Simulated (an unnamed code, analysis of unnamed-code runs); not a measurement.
# Migration in CsCaF3 (Pm-3m): Na_i hop between interstitial places, charge +1, part 4 of 4

How high is the barrier when Na changes place in CsCaF3 (Pm-3m)? The case: Na_i hop between interstitial places, charge +1, in a cell of 40 host atoms with 1 Na put in.

unnamed code; plane-wave PAW DFT, PBEsol; nudged elastic band between two relaxed defect structures at fixed charge in a uniform background.

So far, barrier forward (eV): step 4 (nudged elastic band, charge +1) 0.481.

## (5) Single point at the top of the path, PBEsol

A single point at the top of the band gives the levels near the gap and the populations there.

This step: plane-wave PAW DFT, PBEsol; single point of a defect supercell on a structure of the PBEsol path.

qp1.top.probe/input.yaml reads:

```yaml
crystal:
  lattice:
    - [8.98746522, 0.0, 0.0]
    - [0.0, 8.98746522, 0.0]
    - [0.0, 0.0, 8.98746522]
  atoms:
    - { symbol: Cs, position: [0.00106217, -0.06823387, -0.06795791] }
    - { symbol: Ca, position: [0.25825283, 0.26494909, 0.26539821] }
    - { symbol: F, position: [-0.00071389, 0.29417828, 0.29448965] }
    - { symbol: F, position: [0.2027968, 0.01593725, 0.23974857] }
    - { symbol: F, position: [0.20269868, 0.23904676, 0.01643699] }
[... 2 atom lines left out ...]
    - { symbol: F, position: [4.755e-05, 0.23218962, 0.7454882] }
[... 2 atom lines left out ...]
    - { symbol: Cs, position: [2.017e-05, 0.50406863, 0.00164265] }
[... 1 atom line left out ...]
    - { symbol: F, position: [4.173e-05, 0.74508217, 0.23265549] }
[... 8 atom lines left out ...]
    - { symbol: Ca, position: [0.73994103, 0.26531596, 0.26576131] }
[... 1 atom line left out ...]
    - { symbol: F, position: [0.79473004, 0.01617233, 0.2401365] }
    - { symbol: F, position: [0.79481764, 0.23941781, 0.01666789] }
[... 15 atom lines left out ...]
    - { symbol: Na, position: [-0.00198294, 0.13547222, 0.13627907] }
total_charge: 1
basis:
  ecutwfc: 420
  xc_grid: 2
hamiltonian:
  xc: pbesol
kpoints:
  mp_grid: { grid: [1, 1, 1] }
scf:
  occupations: { method: fixed }
  max_iter: 80
output:
  forces: true
  eigenvalues: true
  eigenstates: { localisation: true }
  populations: true
  write_density: true
  write_potential: true
  volumetric_format: npy
  elf: true
checkpoint:
  write: "../qp1.top.probe.run"
  compress: false
  write_wavefunctions: false
  write_every: 100000
```

On the command line:

```console
$ dft run input.yaml --threads 4 --pin off --max-ram 7536MiB --backend cpu --events-out ev --progress --plain --runs-dir out
```

Numbers of over 12 decimals in the logs are rounded to 6 here.

Output:

```text
[...]
Crystal: 41 atoms, lattice volume = 725.958 Å³
Basis set: ecut = 420 eV, 14147 PW (Γ), exchange–correlation on 128×128×128 points (8 copies of the dense FFT grid, shifted against one another)
Bands: 205, of which v1, the nominal top of the filled ones, is band 164 counted from 1 (163 counted from 0)
Symmetry: 1 space group operations
[...]
k-points: 1
[...]
SCF iter   1: F=—  HF=-79800.762508 eV  |F-HF|=—  |Δ(HF+E_count)|=         —  Δρ=4.08e-3  dr2=9.50e-2  ethr=1.77e-3  ⟨swp⟩=6.0  Hψ=989  notcnv=0  defer=39
[...]
SCF iter   8: F=-79800.741509 eV  HF=-79800.741509 eV  |F-HF|=7.51e-9  |Δ(HF+E_count)|=   2.57e-7  Δρ=2.95e-6  dr2=4.74e-8  ethr=3.05e-11  ⟨swp⟩=21.0  Hψ=2272  notcnv=0
SCF 1 converged in 8 iterations: F = -79800.741509 eV  dr2 = 4.74e-8
[...]
SCF converged after 8 iterations
Free energy (F): -79800.741509 eV
[...]
Internal energy: -79800.741509 eV  (E = F + TS)
E sigma→0 (E₀):  -79800.741509 eV
Fermi energy:    3.001932 eV
[...]
--- Forces (eV/Å), atoms counted from 1 ---
  atom   1  Cs    -0.00778113    -0.01100796    -0.01117783
  atom   2  Ca    -0.01908780     0.00204613     0.00202923
  atom   3  F     -0.00429173    -0.00460576    -0.00410305
  atom   4  F      0.00986022    -0.00401861     0.00067323
  atom   5  F      0.01051018     0.00112885    -0.00472893
  [... 2 atoms left out ...]
  atom   8  F     -0.00319936     0.00782332     0.01183000
  [... 13 atoms left out ...]
  atom  22  Ca     0.01758639     0.01101280     0.01088960
  [... 1 atom left out ...]
  atom  24  F      0.00195016    -0.00102671     0.00242600
  atom  25  F      0.00165527     0.00283690    -0.00154623
  [... 15 atoms left out ...]
  atom  41  Na     0.01205118     0.00931907     0.01146687
  max |Σ_I F_I| component: 7.72e-6 eV/Å
--- Band table (eV) ---
[...]
--- Löwdin populations: 41 sites ---
  site symbol       q [e]
     0     Cs      8.0376
     1     Ca      8.2492
     2      F      7.7653
     3      F      7.7610
     4      F      7.7610
  [... 2 atoms left out ...]
     7      F      7.7653
  [... 13 atoms left out ...]
    21     Ca      8.2491
  [... 1 atom left out ...]
    23      F      7.7610
    24      F      7.7610
  [... 15 atoms left out ...]
    40     Na      8.2759
  spilling = 0.007894 (of n_electrons = 328.000000)
```

Elapsed: 6.3 s, on 4 threads of Arm Neoverse V1, shared host; peak memory 0.81 GiB.

This step gave:

```yaml
free_energy: -79800.7415 eV
```

States next to the filling edge at the first k-point, on the run's own zero (eigenstates.tsv). The participation number counts the atoms that a state is spread over, of 41; bands count from 0.

| spin | band | energy (eV) | occupation | participation | largest share on | share |
| --- | --- | --- | --- | --- | --- | --- |
| both | 158 | 2.915 | 2.00 | 7.9 | F13 | 0.21 |
| both | 159 | 2.926 | 2.00 | 15.4 | F25 | 0.10 |
| both | 160 | 2.941 | 2.00 | 14.5 | F33 | 0.11 |
| both | 161 | 2.949 | 2.00 | 18.7 | F5 | 0.09 |
| both | 162 | 2.973 | 2.00 | 18.5 | F8 | 0.11 |
| both | 163 | 3.002 | 2.00 | 13.7 | F8 | 0.12 |
| both | 164 | 9.962 | 0.00 | 38.0 | F23 | 0.04 |
| both | 165 | 11.019 | 0.00 | 26.7 | Cs1 | 0.09 |
| both | 166 | 11.070 | 0.00 | 27.4 | Cs36 | 0.09 |
| both | 167 | 11.094 | 0.00 | 13.1 | Ca17 | 0.15 |
| both | 168 | 11.379 | 0.00 | 30.0 | Cs21 | 0.06 |

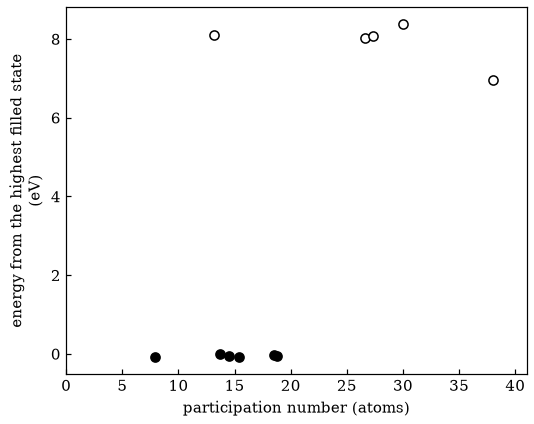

States next to the filling edge at the first k-point: energy against spread. Filled marks are occupied, open marks empty.

Under PBEsol at the zone centre alone, the highest filled state is spread over 14 of 41 atoms, and the lowest empty one, 6.96 eV above it, is spread over 38 of 41 atoms.

Löwdin populations of the atoms near the centre, and their excess over far atoms of the same element, which can also hold differences between inequivalent host sites (the log counts sites from 0):

| atom | distance from the centre (Å) | electrons | excess |
| --- | --- | --- | --- |
| Na41 | 0.14 | 8.276 | - |
| F3 | 2.15 | 7.765 | 0.001 |
| F5 | 2.31 | 7.761 | -0.004 |
| F4 | 2.31 | 7.761 | -0.004 |
| F25 | 2.33 | 7.761 | -0.004 |
| F24 | 2.33 | 7.761 | -0.004 |
| Cs1 | 2.45 | 8.038 | -0.063 |
| Ca2 | 2.93 | 8.249 | -0.018 |

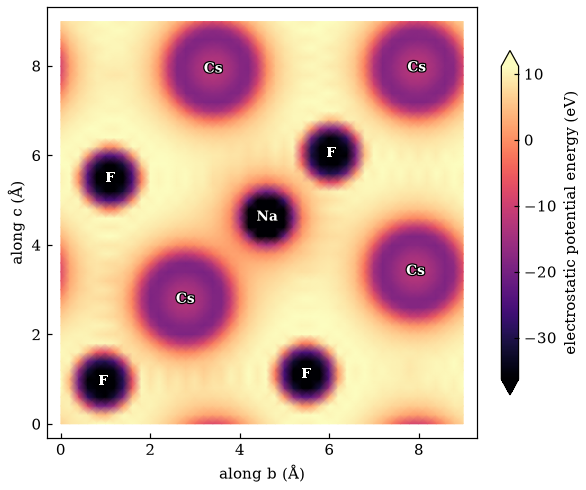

Electrostatic potential energy in the bc plane at fractional x = 1.000, through the centre, with atoms of Cs and F and Na within 0.45 Å of it. With pseudopotentials it is smooth inside the atoms' cores, unlike the true potential.

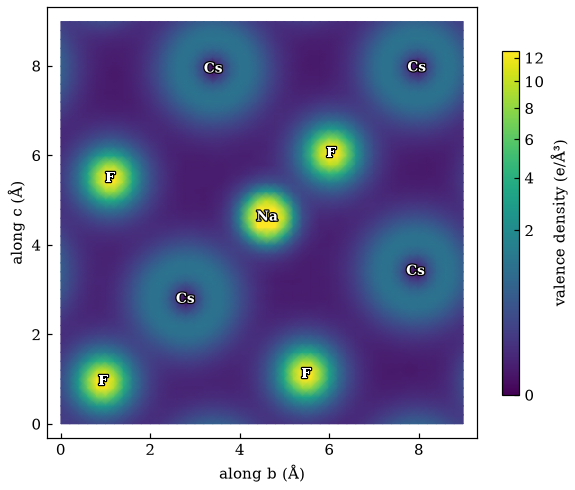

Valence density in the bc plane at fractional x = 1.000, through the centre, with atoms of Cs and F and Na within 0.45 Å of it. It is the smooth field of the valence electrons, not physical close to the nuclei. The colour scale is stretched toward low values.

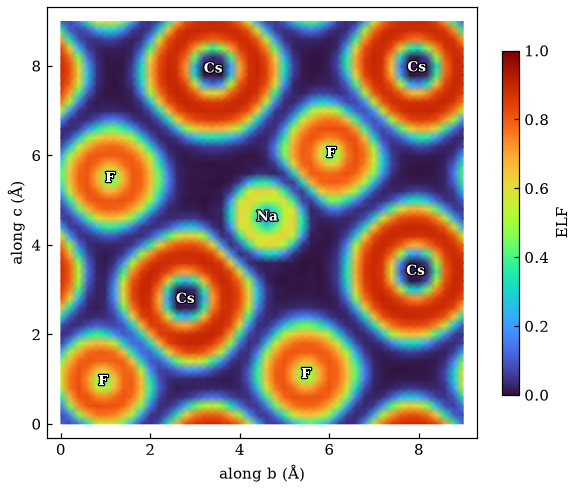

ELF in the bc plane at fractional x = 1.000, through the centre, with atoms of Cs and F and Na within 0.45 Å of it. It is the smooth field of the valence electrons, not physical close to the nuclei.

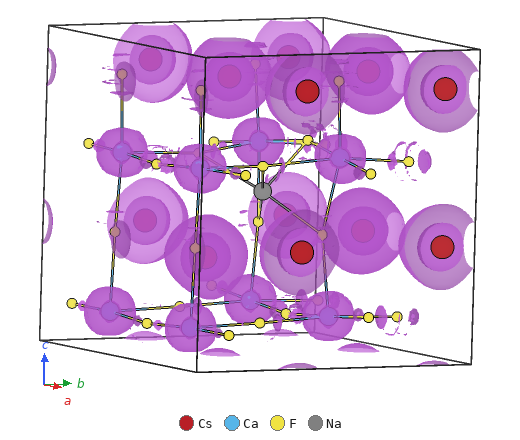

Surface of ELF = 0.82.

The distance between the highest filled and the lowest empty level goes from 7.04 eV at the start to 6.96 eV at the top.

## (6) Summary of results

| Quantity | Value |
| --- | --- |
| barrier forward | 0.48 eV |
| barrier backward | 0.48 eV |
| end less start | 0.00 eV |
| hop length | 3.18 Å |
| band iterations, as the log counts them | 9 |

In words: The top of the band lies 0.48 eV above the start and 0.48 eV above the end, which are alike in energy and neighbours. With an assumed prefactor of 1e13 per second it gives one hop a second along this one path at about 190 K; whether such hops link up through the crystal wasn't checked. At the top Na41 stands 2.01 Å from its nearest F, 0.13 Å closer than at the start. The order of the top as a saddle was not checked for all atoms, so a bent path could be lower. No image-charge correction is applied; it largely cancels along a path if the charge stays localised alike. Keep in mind: sampling at the zone centre alone can move energies of charged and open-shell states by tenths of an eV or more in cells of this size; periodic copies of the defect are only 9.0 Å apart; spin–orbit coupling, which can matter with heavy atoms, is left out.

[Logs are printed without paths, hosts, clocks, repeated set-up lines and the standing remarks that a program may print on its own settings, such as how far it seeks lower states.]

[Hosts, paths, dates, database ids (printed as entryN), source tags and the programs' standing remarks are cut or masked in the printed files.]
